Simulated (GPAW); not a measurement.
# GaP with and without local fields

GaP (space group F4̄3m, No. 216), with a = 5.450 Å. The response was computed with LDA in GPAW, in the random-phase approximation with local fields, on a mesh of 10 × 10 × 10 k-points, with Lorentzian lines of 0.40 eV full width, widened afterwards by a Gaussian of 0.48 eV to dampen the ripples of the k-mesh.

An outer field makes the electrons answer unevenly within the cell, and that unevenness acts back on them. Leaving it out gives the dashed curve.

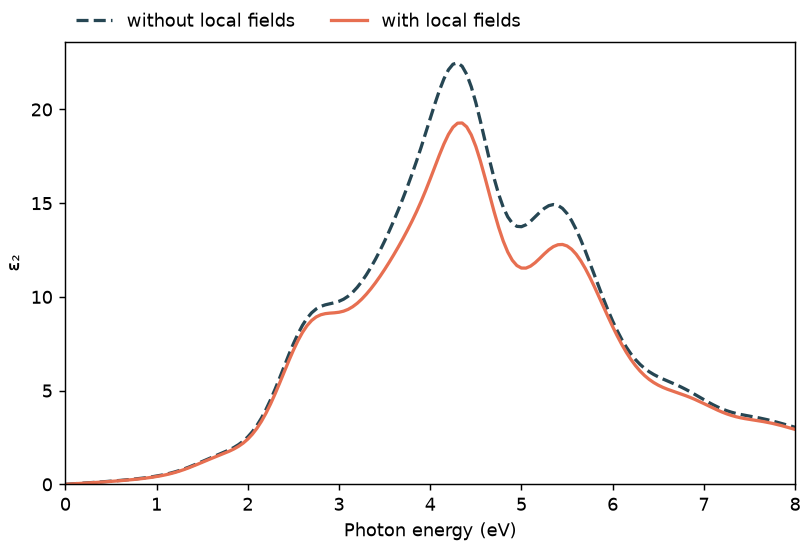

Local fields take the electrons' dielectric constant ε∞ from 11.51 to 10.57, a change of −8.2 %. Over the range shown they shrink the area under ε₂ by 10 %. The tallest peak of ε₂ stays near 4.4 eV while its height goes from 22.5 to 19.3.

Small bumps, above all near the onset, can be left over from the k-mesh. The attraction between electron and hole is left out; it would move strength to lower energies. Since LDA tends to underestimate gaps, a measured spectrum probably starts at higher energy, and what the run absorbs below the true gap is an error of the functional.

Measured cost: 6 s on 8 MPI ranks of Intel Xeon 6975P-C (Granite Rapids), shared host (GPAW, whole script, LDA, GaP, 2 atoms, k-mesh 10×10×10, cutoff 450 eV, screening cutoff 50 eV).
